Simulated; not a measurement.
**Si_i (6-fold void) in Si3N4 (P6_3/m), charge +1**

One charge state (+1) of a self-interstitial in Si3N4 (P6_3/m), run in a cell of 126 host atoms with 1 Si put in.

Method: plane-wave PAW DFT, PBEsol; relaxation and single points of a defect supercell at fixed charge in a uniform background.

## (1) Set-up

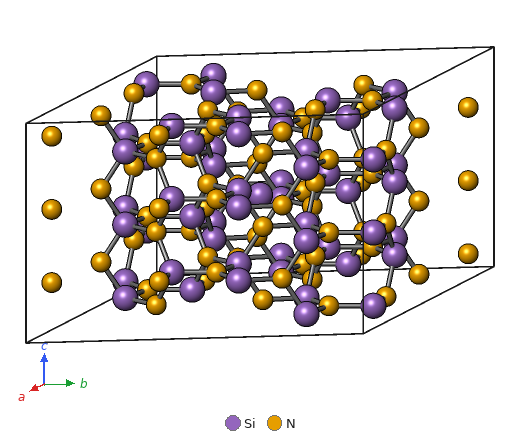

The starting structure, seen slightly off an axis (silicon purple, nitrogen orange). Bonds to atoms that aren't drawn are left out.

The cell holds 127 atoms: 55 Si and 72 N. Cell: a = 13.206 Å, b = 13.206 Å, c = 8.731 Å, α = 90.0°, β = 90.0°, γ = 120.0°. It derives from Si3N4 (space group P6_3/m). Nearest the centre at fractional (0.000, 1.000, 0.667): Si127 at 0.00 Å, N117 at 2.52 Å, N121 at 2.52 Å, N112 at 2.52 Å, N76 at 2.52 Å, N69 at 2.52 Å, N84 at 2.52 Å, Si102 at 2.79 Å. The cell carries charge +1.

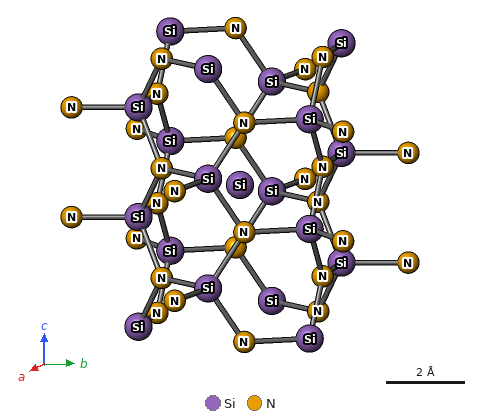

The atoms within 5 Å of the centre.

The host's dielectric constants go in as inputs: (4.29, 4.29, 4.37) for the electrons alone, (8.29, 8.29, 8.25) with the ions, from a response run on this crystal (DFPT, PBEsol) at that run's own cell.

The cell's shortest repeat is 8.7 Å.

Spin is on, and the cell's moment is fixed at 1 μB.

## (2) Relaxation, PBEsol

Random displacements of about 0.05 Å break the site symmetry at the start, so that the relaxation can reach a distorted minimum if there is one. Forces are taken at one point at (¼, ¼, ¼). The cell holds 1 electron fewer than the neutral one, with a uniform background that keeps it neutral on the whole. The electron count is odd, so at least one spin is unpaired; this run locks the moment at 1 μB.

qp1_M1.relax/input.yaml

```yaml
crystal:
  lattice:
    - [11.43668588, 6.60297367, 0.0]
    - [-11.43668588, 6.60297367, 0.0]
    - [0.0, 0.0, 8.73076733]
  atoms:
    - { symbol: Si, position: [0.01950046, 0.80655545, 0.25] }
    - { symbol: Si, position: [0.3528338, 0.47322211, 0.25] }
    - { symbol: Si, position: [0.68616713, 0.13988878, 0.25] }
    - { symbol: Si, position: [0.21294502, 0.01950046, 0.08333333] }
    - { symbol: Si, position: [0.54627835, 0.68616713, 0.08333333] }
    - { symbol: Si, position: [0.87961168, 0.3528338, 0.08333333] }
    - { symbol: Si, position: [0.13988878, 0.45372165, 0.08333333] }
    - { symbol: Si, position: [0.47322211, 0.12038832, 0.08333333] }
    - { symbol: Si, position: [0.80655545, 0.78705498, 0.08333333] }
    - { symbol: Si, position: [0.19344455, 0.21294502, 0.25] }
    - { symbol: Si, position: [0.52677789, 0.87961168, 0.25] }
    - { symbol: Si, position: [0.86011122, 0.54627835, 0.25] }
    - { symbol: Si, position: [0.12038832, 0.6471662, 0.25] }
    - { symbol: Si, position: [0.45372165, 0.31383287, 0.25] }
    - { symbol: Si, position: [0.78705498, 0.98049954, 0.25] }
    - { symbol: Si, position: [0.31383287, 0.86011122, 0.08333333] }
    - { symbol: Si, position: [0.6471662, 0.52677789, 0.08333333] }
    - { symbol: Si, position: [0.98049954, 0.19344455, 0.08333333] }
    - { symbol: "N", position: [0.0, 0.66666667, 0.25] }
    - { symbol: "N", position: [0.33333333, 0.33333333, 0.25] }
    - { symbol: "N", position: [0.66666667, 0.0, 0.25] }
    - { symbol: "N", position: [0.0, 0.33333333, 0.08333333] }
    - { symbol: "N", position: [0.33333333, 0.0, 0.08333333] }
    - { symbol: "N", position: [0.66666667, 0.66666667, 0.08333333] }
    - { symbol: "N", position: [0.21345843, 0.45653274, 0.25] }
    - { symbol: "N", position: [0.54679176, 0.12319941, 0.25] }
    - { symbol: "N", position: [0.8801251, 0.78986608, 0.25] }
    - { symbol: "N", position: [0.09025902, 0.8801251, 0.08333333] }
    - { symbol: "N", position: [0.42359235, 0.54679176, 0.08333333] }
    - { symbol: "N", position: [0.75692569, 0.21345843, 0.08333333] }
    - { symbol: "N", position: [0.12319941, 0.57640765, 0.08333333] }
    - { symbol: "N", position: [0.45653274, 0.24307431, 0.08333333] }
    - { symbol: "N", position: [0.78986608, 0.90974098, 0.08333333] }
    - { symbol: "N", position: [0.21013392, 0.09025902, 0.25] }
    - { symbol: "N", position: [0.54346726, 0.75692569, 0.25] }
    - { symbol: "N", position: [0.87680059, 0.42359235, 0.25] }
    - { symbol: "N", position: [0.1198749, 0.21013392, 0.08333333] }
    - { symbol: "N", position: [0.45320824, 0.87680059, 0.08333333] }
    - { symbol: "N", position: [0.78654157, 0.54346726, 0.08333333] }
    - { symbol: "N", position: [0.24307431, 0.78654157, 0.25] }
    - { symbol: "N", position: [0.57640765, 0.45320824, 0.25] }
    - { symbol: "N", position: [0.90974098, 0.1198749, 0.25] }
    - { symbol: Si, position: [0.01950046, 0.80655545, 0.58333333] }
    - { symbol: Si, position: [0.3528338, 0.47322211, 0.58333333] }
    - { symbol: Si, position: [0.68616713, 0.13988878, 0.58333333] }
    - { symbol: Si, position: [0.21294502, 0.01950046, 0.41666667] }
    - { symbol: Si, position: [0.54627835, 0.68616713, 0.41666667] }
    - { symbol: Si, position: [0.87961168, 0.3528338, 0.41666667] }
    - { symbol: Si, position: [0.13988878, 0.45372165, 0.41666667] }
    - { symbol: Si, position: [0.47322211, 0.12038832, 0.41666667] }
    - { symbol: Si, position: [0.80655545, 0.78705498, 0.41666667] }
    - { symbol: Si, position: [0.19344455, 0.21294502, 0.58333333] }
    - { symbol: Si, position: [0.52677789, 0.87961168, 0.58333333] }
    - { symbol: Si, position: [0.86011122, 0.54627835, 0.58333333] }
    - { symbol: Si, position: [0.12038832, 0.6471662, 0.58333333] }
    - { symbol: Si, position: [0.45372165, 0.31383287, 0.58333333] }
    - { symbol: Si, position: [0.78705498, 0.98049954, 0.58333333] }
    - { symbol: Si, position: [0.31383287, 0.86011122, 0.41666667] }
    - { symbol: Si, position: [0.6471662, 0.52677789, 0.41666667] }
    - { symbol: Si, position: [0.98049954, 0.19344455, 0.41666667] }
    - { symbol: "N", position: [0.0, 0.66666667, 0.58333333] }
    - { symbol: "N", position: [0.33333333, 0.33333333, 0.58333333] }
    - { symbol: "N", position: [0.66666667, 0.0, 0.58333333] }
    - { symbol: "N", position: [0.0, 0.33333333, 0.41666667] }
    - { symbol: "N", position: [0.33333333, 0.0, 0.41666667] }
    - { symbol: "N", position: [0.66666667, 0.66666667, 0.41666667] }
    - { symbol: "N", position: [0.21345843, 0.45653274, 0.58333333] }
    - { symbol: "N", position: [0.54679176, 0.12319941, 0.58333333] }
    - { symbol: "N", position: [0.8801251, 0.78986608, 0.58333333] }
    - { symbol: "N", position: [0.09025902, 0.8801251, 0.41666667] }
    - { symbol: "N", position: [0.42359235, 0.54679176, 0.41666667] }
    - { symbol: "N", position: [0.75692569, 0.21345843, 0.41666667] }
    - { symbol: "N", position: [0.12319941, 0.57640765, 0.41666667] }
    - { symbol: "N", position: [0.45653274, 0.24307431, 0.41666667] }
    - { symbol: "N", position: [0.78986608, 0.90974098, 0.41666667] }
    - { symbol: "N", position: [0.21013392, 0.09025902, 0.58333333] }
    - { symbol: "N", position: [0.54346726, 0.75692569, 0.58333333] }
    - { symbol: "N", position: [0.87680059, 0.42359235, 0.58333333] }
    - { symbol: "N", position: [0.1198749, 0.21013392, 0.41666667] }
    - { symbol: "N", position: [0.45320824, 0.87680059, 0.41666667] }
    - { symbol: "N", position: [0.78654157, 0.54346726, 0.41666667] }
    - { symbol: "N", position: [0.24307431, 0.78654157, 0.58333333] }
    - { symbol: "N", position: [0.57640765, 0.45320824, 0.58333333] }
    - { symbol: "N", position: [0.90974098, 0.1198749, 0.58333333] }
    - { symbol: Si, position: [0.01950046, 0.80655545, 0.91666667] }
    - { symbol: Si, position: [0.3528338, 0.47322211, 0.91666667] }
    - { symbol: Si, position: [0.68616713, 0.13988878, 0.91666667] }
    - { symbol: Si, position: [0.21294502, 0.01950046, 0.75] }
    - { symbol: Si, position: [0.54627835, 0.68616713, 0.75] }
    - { symbol: Si, position: [0.87961168, 0.3528338, 0.75] }
    - { symbol: Si, position: [0.13988878, 0.45372165, 0.75] }
    - { symbol: Si, position: [0.47322211, 0.12038832, 0.75] }
    - { symbol: Si, position: [0.80655545, 0.78705498, 0.75] }
    - { symbol: Si, position: [0.19344455, 0.21294502, 0.91666667] }
    - { symbol: Si, position: [0.52677789, 0.87961168, 0.91666667] }
    - { symbol: Si, position: [0.86011122, 0.54627835, 0.91666667] }
    - { symbol: Si, position: [0.12038832, 0.6471662, 0.91666667] }
    - { symbol: Si, position: [0.45372165, 0.31383287, 0.91666667] }
    - { symbol: Si, position: [0.78705498, 0.98049954, 0.91666667] }
    - { symbol: Si, position: [0.31383287, 0.86011122, 0.75] }
    - { symbol: Si, position: [0.6471662, 0.52677789, 0.75] }
    - { symbol: Si, position: [0.98049954, 0.19344455, 0.75] }
    - { symbol: "N", position: [0.0, 0.66666667, 0.91666667] }
    - { symbol: "N", position: [0.33333333, 0.33333333, 0.91666667] }
    - { symbol: "N", position: [0.66666667, 0.0, 0.91666667] }
    - { symbol: "N", position: [0.0, 0.33333333, 0.75] }
    - { symbol: "N", position: [0.33333333, 0.0, 0.75] }
    - { symbol: "N", position: [0.66666667, 0.66666667, 0.75] }
    - { symbol: "N", position: [0.21345843, 0.45653274, 0.91666667] }
    - { symbol: "N", position: [0.54679176, 0.12319941, 0.91666667] }
    - { symbol: "N", position: [0.8801251, 0.78986608, 0.91666667] }
    - { symbol: "N", position: [0.09025902, 0.8801251, 0.75] }
    - { symbol: "N", position: [0.42359235, 0.54679176, 0.75] }
    - { symbol: "N", position: [0.75692569, 0.21345843, 0.75] }
    - { symbol: "N", position: [0.12319941, 0.57640765, 0.75] }
    - { symbol: "N", position: [0.45653274, 0.24307431, 0.75] }
    - { symbol: "N", position: [0.78986608, 0.90974098, 0.75] }
    - { symbol: "N", position: [0.21013392, 0.09025902, 0.91666667] }
    - { symbol: "N", position: [0.54346726, 0.75692569, 0.91666667] }
    - { symbol: "N", position: [0.87680059, 0.42359235, 0.91666667] }
    - { symbol: "N", position: [0.1198749, 0.21013392, 0.75] }
    - { symbol: "N", position: [0.45320824, 0.87680059, 0.75] }
    - { symbol: "N", position: [0.78654157, 0.54346726, 0.75] }
    - { symbol: "N", position: [0.24307431, 0.78654157, 0.91666667] }
    - { symbol: "N", position: [0.57640765, 0.45320824, 0.91666667] }
    - { symbol: "N", position: [0.90974098, 0.1198749, 0.91666667] }
    - { symbol: Si, position: [0.0, 1.0, 0.666667] }
  host:
    repeats: [1, 1, 3]
    atoms:
      - { symbol: Si, position: [0.01950046, 0.80655545, 0.75] }
      - { symbol: Si, position: [0.3528338, 0.47322211, 0.75] }
      # ... 40 more atoms of the perfect host
total_charge: 1
basis:
  ecutwfc: 420
  xc_grid: 2
hamiltonian:
  xc: pbesol
  pseudopotentials: { kind: paw, paw: { folder: soft_1 }, xc_functional: pbe }
kpoints:
  mp_grid: { grid: [1, 1, 1], shift: [0.25, 0.25, 0.25] }
magnetization:
  spin_polarized: true
  initial_magnetization: 1
  spin_locking: { lock_magnetization: hard }
scf:
  occupations: { method: fixed }
  max_iter: 80
output:
  forces: true
  charged_corrections:
    epsilon: [4.29, 4.29, 4.37]
    static_epsilon: [8.29, 8.29, 8.25]
    defect_position: [0.0, 1.0, 0.666667]
relax:
  f_tol: 0.02
  max_steps: 80
  random_displacement: { amplitude: 0.05, seed: 1157 }
checkpoint:
  write: "../qp1_M1.relax.run"
  compress: false
  write_wavefunctions: true
  write_every: 100000
```

Started as:

```console
dft run input.yaml --threads 4 --pin off --max-ram 15073MiB --backend cpu --events-out ev --progress --plain --runs-dir out
```

Numbers of over 12 decimals in the logs are rounded to 6 here.

What it wrote:

```text
[... repeated set-up lines and file paths are left out, and long positions are rounded to six places ...]
Engine: dft, aarch64-unknown-linux-gnu
Pseudopotentials: kind: paw
Pseudopotential: Si, paw, valence charge 4, recommended cutoff 420 eV (normal), soft_1/Si.paw
Pseudopotential: N, paw, valence charge 5, recommended cutoff 420 eV (normal), soft_1/N.paw
Functional definition: PBEsol
  exchange = pbesol_x
  correlation = pbesol_c
Crystal: 127 atoms, lattice volume = 1318.628 Å³
Basis set: ecut = 420 eV, 25805 PW (Γ), exchange–correlation on 180×180×120 points (8 copies of the dense FFT grid, shifted against one another)
Bands: 417, of which v1, the nominal top of the filled ones, is band 290 counted from 1 (289 counted from 0)
Symmetry: 1 space group operations
k-points: 1
Non-local potential: Si, projectors of the file, l = 0: 2, l = 1: 2, l = 2: 1
Non-local potential: N, projectors of the file, l = 0: 2, l = 1: 2, l = 2: 1
PAW form: soft (Blöchl's): semilocal exchange-correlation on the pseudo side does not see the compensation charge
PAW frozen core: Si, regenerated for the run's functional, and the local potential with it (the file was generated under x = pbe(κ = 0.804, μ = 0.219515), c = pbe(β = 0.066725))
PAW frozen core: N, regenerated for the run's functional, and the local potential with it (the file was generated under x = pbe(κ = 0.804, μ = 0.219515), c = pbe(β = 0.066725))
PAW one-centre angular grid: Si, 110 points (default); XC on 64 Gauss nodes
PAW one-centre angular grid: N, 110 points (default); XC on 64 Gauss nodes
Initial density: superposition of atomic densities (chi_scale 0.1, normalization cell, long waves kept (reshape's long-wave potential 0.19 eV rms))
Starting moments: Σ|m| = 1 μB on 127 of 127 sites
Initial wavefunctions: pseudopotential atomic-orbital guess
Functional: x = pbesol(κ = 0.804, μ = 0.123457), c = pbesol(β = 0.046)
SCF iter   1: F=—  HF=-61683.450776 eV  |F-HF|=—  |Δ(HF+E_count)|=         —  Δρ=7.49e-2 (↑7.45e-2 ↓7.49e-2)  dr2=3.08e2  dr2_m=9.02e-2  M=1.000 μB ∫|m|=1.024 μB  β_m=0.30  ethr=3.10e-3  ⟨swp⟩=6.0  Hψ=3310  notcnv=0  defer=250
preconditioner: auto → Resta (q_TF=auto, 2.379 Å⁻¹)  ε∞=3.6  [insulator: Δε(μ)=0.943 eV  Ē_g=15.322 eV  n_scr=282 (ndim 8)  ℏωp=24.6 eV  f_vac=0.008  ε∞_Penn≈3.6]
spin=Collinear: Resta preconditioning applied to the charge; magnetization (m = ρ↑ − ρ↓) channel mixes plain (no charge-response kernel on spin).
SCF iter   2: F=—  HF=-61608.623586 eV  |F-HF|=—  |Δ(HF+E_count)|=    7.48e1  Δρ=3.82e-2 (↑3.79e-2 ↓3.82e-2)  dr2=7.77e1  dr2_m=4.82e-2  M=1.000 μB ∫|m|=1.020 μB  β_m=0.44  ethr=3.10e-3  ⟨swp⟩=3.0  Hψ=1441  notcnv=0  defer=250
SCF iter   3: F=—  HF=-61586.645170 eV  |F-HF|=—  |Δ(HF+E_count)|=    2.20e1  Δρ=1.41e-2 (↑1.41e-2 ↓1.40e-2)  dr2=5.33e0  dr2_m=8.22e-3  M=1.000 μB ∫|m|=1.076 μB  β_m=0.70  ethr=3.10e-3  ⟨swp⟩=3.0  Hψ=1302  notcnv=0  defer=250
SCF iter   4: F=—  HF=-61585.742333 eV  |F-HF|=—  |Δ(HF+E_count)|=   9.03e-1  Δρ=1.39e-3 (↑1.39e-3 ↓1.38e-3)  dr2=1.17e-1  dr2_m=9.52e-5  M=1.000 μB ∫|m|=1.072 μB  β_m=0.75  ethr=9.20e-4  ⟨swp⟩=2.5  Hψ=856  notcnv=0  defer=250
SCF iter   5: F=—  HF=-61585.776749 eV  |F-HF|=—  |Δ(HF+E_count)|=   3.44e-2  Δρ=6.96e-4 (↑6.66e-4 ↓6.96e-4)  dr2=2.54e-2  dr2_m=2.95e-5  M=1.000 μB ∫|m|=1.056 μB  β_m=0.81  ethr=2.02e-5  ⟨swp⟩=3.0  Hψ=1169  notcnv=0  defer=251
SCF iter   6: F=—  HF=-61585.786837 eV  |F-HF|=—  |Δ(HF+E_count)|=   1.01e-2  Δρ=3.53e-4 (↑3.47e-4 ↓3.53e-4)  dr2=7.26e-3  dr2_m=2.69e-6  M=1.000 μB ∫|m|=1.053 μB  β_m=0.81  ethr=4.39e-6  ⟨swp⟩=2.0  Hψ=1155  notcnv=0  defer=251
SCF iter   7: F=—  HF=-61585.789142 eV  |F-HF|=—  |Δ(HF+E_count)|=   2.31e-3  Δρ=7.95e-5 (↑7.81e-5 ↓7.95e-5)  dr2=6.40e-4  dr2_m=2.99e-7  M=1.000 μB ∫|m|=1.052 μB  β_m=0.91  ethr=1.25e-6  ⟨swp⟩=2.0  Hψ=1146  notcnv=0  defer=251
[...]
Magnetization: 1.0000 μB (290.0000 up, 289.0000 down)
Absolute magnetization: 1.0558 μB (∫|ρ↑−ρ↓|, with the PAW one-centre terms)
Spin contamination: 0.0037 ħ² per cell (⟨S²⟩ above its minimum at these occupations)
Per-site moments (μB) at R_I (Å): [(0.000329641, 0.713683), (1.488244097998435e-5, 0.715427), (5.640520031018245e-5, 0.715137), [... 124 left out ...]
Free energy (F): -61591.078410 eV
Harris-Foulkes:  -61591.078410 eV  (|F-HF|=1.62e-9)
Internal energy: -61591.078410 eV  (E = F + TS)
E sigma→0 (E₀):  -61591.078410 eV
Fermi energy:    10.420987 (↑ 10.420987, ↓ 8.283863) eV
--- Per-component energies (eV) ---
  E_band       = 576.425701
  E_kinetic    = 11978.480689
  E_local      = -17931.723897  (includes V_loc(G=0)·N_el)
  E_nonlocal   = 3693.129779
  E_hartree    = 6301.665882
  E_xc         = -7422.595355
  E_vxc        = -8169.935028  (∫ρ·V_xc dr)
  E_paw        = -36290.114646  (= ΣΔE_a)
  E_vpaw       = -1596.921612  (= ΣTr[D̂ρ^β])
  E_aug_tail   = 0.064539  (compensation charges beyond the density's cutoff)
  E_ewald      = -21923.744354
  E_core_change = 3.758953  (= ΣΔE_core)
  E_smearing   = -0.000000  (= −TS)
  E_closure    = -0.000000  (closes the sum)
  E_deformation_potential = 16.468684  (in the stress; not in F)
  Σ components = -61591.078410   (vs F -61591.078410, Δ=0.00e0)
--- Forces (eV/Å), atoms counted from 1 ---
  atom   1  Si     0.00172035     0.00143471    -0.00019583
  atom   2  Si    -0.00322560     0.00220608     0.00137269
  [... 66 atoms left out ...]
  atom  69  N     -0.00429016    -0.00300534     0.00121513
  [... 6 atoms left out ...]
  atom  76  N      0.00534657    -0.00060207     0.00021875
  [... 7 atoms left out ...]
  atom  84  N     -0.00066444     0.00132893    -0.00405203
  [... 3 atoms left out ...]
  atom  88  Si     0.00210887     0.00131469    -0.00582560
  [... 4 atoms left out ...]
  atom  93  Si    -0.00121873    -0.00338724     0.00025493
  [... 8 atoms left out ...]
  atom 102  Si     0.00183165     0.00156545    -0.00099223
  [... 9 atoms left out ...]
  atom 112  N     -0.00314928    -0.00521628     0.00166799
  [... 4 atoms left out ...]
  atom 117  N     -0.00198628     0.00181607     0.00243685
  [... 3 atoms left out ...]
  atom 121  N      0.00271683     0.00372374     0.00106524
  [... 5 atoms left out ...]
  atom 127  Si    -0.00011668    -0.00257291     0.00634288
  max |Σ_I F_I| component: 2.83e-5 eV/Å
--- Charged-cell corrections in eV (Makov–Payne, q = +1.000 e, ε = [8.290, 8.290, 8.250]) ---
  F (periodic)     = -61591.078410  (uncorrected; the corrections below are reported, never added to it)
  E_corr1          = +0.218289  (monopole, q²α_M/2ε̄L, of the cell on which ε is isotropic)
  F Makov-Payne    = -61590.860120  (F + E_corr1; no measured alignment; for a localised charge, not one spread in a band: unchecked)
  no potential alignment in this run, which stands beside a crystal: run the host's input off dft write-host-input, and read the two finished runs by dft place-levels (neither reads a slab, a wire or a sheet, whose cell leaves a vacuum)
--- Band table (eV) ---
  k-point 0 ↑: bands = ["-9.7302", "-9.5578", "-9.5097", "-9.0857", [... 409 left out ...] "17.2888", "17.3013", "17.3077", "17.3369"]
  k-point 0 ↓: bands = ["-9.7221", "-9.5522", "-9.5068", "-9.0785", [... 409 left out ...] "17.2955", "17.3100", "17.3149", "17.3410"]
--- Relaxed structure (6 steps of the walk, 5 accepted, 0 SCFs on fresh bases) ---
  F+E_penalty+E_count = -61591.07840998 eV   max|allowed force component| = 6.343e-3 eV/Å
  atoms:
    - { symbol: Si, position: [0.019978, 0.806417, 0.249384] }
    - { symbol: Si, position: [0.352970, 0.473345, 0.249806] }
    [... 66 atoms left out ...]
    - { symbol: N, position: [0.880515, 0.788023, 0.586069] }
    [... 6 atoms left out ...]
    - { symbol: N, position: [0.211781, 0.092003, 0.586105] }
    [... 7 atoms left out ...]
    - { symbol: N, position: [0.908028, 0.119440, 0.586156] }
    [... 3 atoms left out ...]
    - { symbol: Si, position: [0.218467, 0.021176, 0.752576] }
    [... 4 atoms left out ...]
    - { symbol: Si, position: [0.803109, 0.781546, 0.752504] }
    [... 8 atoms left out ...]
    - { symbol: Si, position: [0.978795, 0.196962, 0.752595] }
    [... 9 atoms left out ...]
    - { symbol: N, position: [0.092324, 0.880219, 0.747611] }
    [... 4 atoms left out ...]
    - { symbol: N, position: [0.788289, 0.907700, 0.747640] }
    [... 3 atoms left out ...]
    - { symbol: N, position: [0.119706, 0.211618, 0.747583] }
    [... 5 atoms left out ...]
    - { symbol: Si, position: [0.000341, 1.000170, 0.665791] }
[key lines of the parts left out:]
SCF converged after 8 iterations
```

Elapsed: 5.4 min, on 4 threads of Arm Neoverse V2, shared host; peak memory 5.6 GiB.

Relaxation path:

```
step  energy less that of the first step (eV)  largest force component (eV/Å)
   1                                   0.0000                          3.1076
   2                                  -3.4571                          1.9114
   3                                  -5.2618                          0.1832
   4                                  -5.2492                          0.3776
   5                                  -5.2854                          0.0551
   6                                  -5.2882                          0.0063
```

Relaxation step 4 was tried and not accepted.

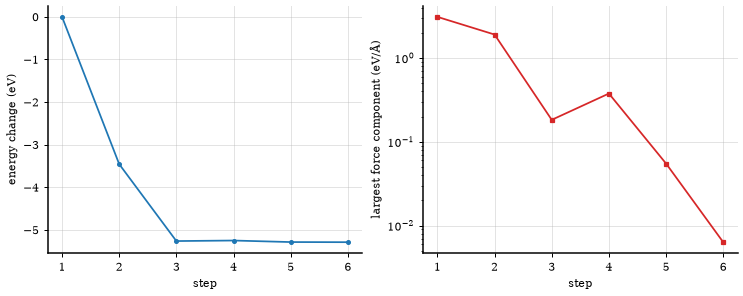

Energy and largest force along the relaxation.

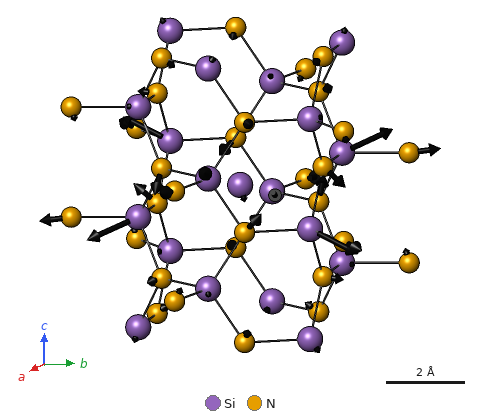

Displacements in the relaxation from the typed sites near the centre, exaggerated, the mean shift taken out; the longest in the cell stands for 0.07 Å.

The atoms that moved most (Å, from the sites as typed, ahead of the random displacement, the mean shift of all atoms taken out):

```
 atom      dx      dy      dz  length
 Si52  -0.021   0.061  -0.021   0.068
 Si57  -0.042  -0.049  -0.020   0.067
 Si43   0.063  -0.012  -0.020   0.067
Si102  -0.062   0.012   0.021   0.067
 Si88   0.041   0.047   0.021   0.066
 Si93   0.021  -0.059   0.020   0.066
 N112   0.020   0.014  -0.023   0.033
  N69   0.023  -0.010   0.022   0.033
```

The largest force component ends at 0.0063 eV/Å, within the tolerance of 0.02 eV/Å. The energy fell by 5.29 eV, counted from the randomly displaced start.

Neighbours of Si127 at the end:

```
 atom  distance (Å)
  N76         2.523
  N84         2.524
 N121         2.528
  N69         2.531
 N112         2.534
 N117         2.535
 Si52         2.850
 Si57         2.853
 Si43         2.854
Si102         2.855
 Si88         2.855
 Si93         2.859
```

[end of part 1 of 2]

[Logs are printed without paths, hosts, clocks, repeated set-up lines and the standing remarks that a program may print on its own settings, such as how far it seeks lower states.]

[Hosts, paths, dates, database ids (printed as entryN), source tags and the programs' standing remarks are cut or masked in the printed files.]

[A defect's name tells the site on which it was built; relaxed atoms can leave that site.]

[For some hosts the program warned that the k-mesh of the response run may be too coarse for force constants and the static dielectric constant; such warnings are not shown here.]
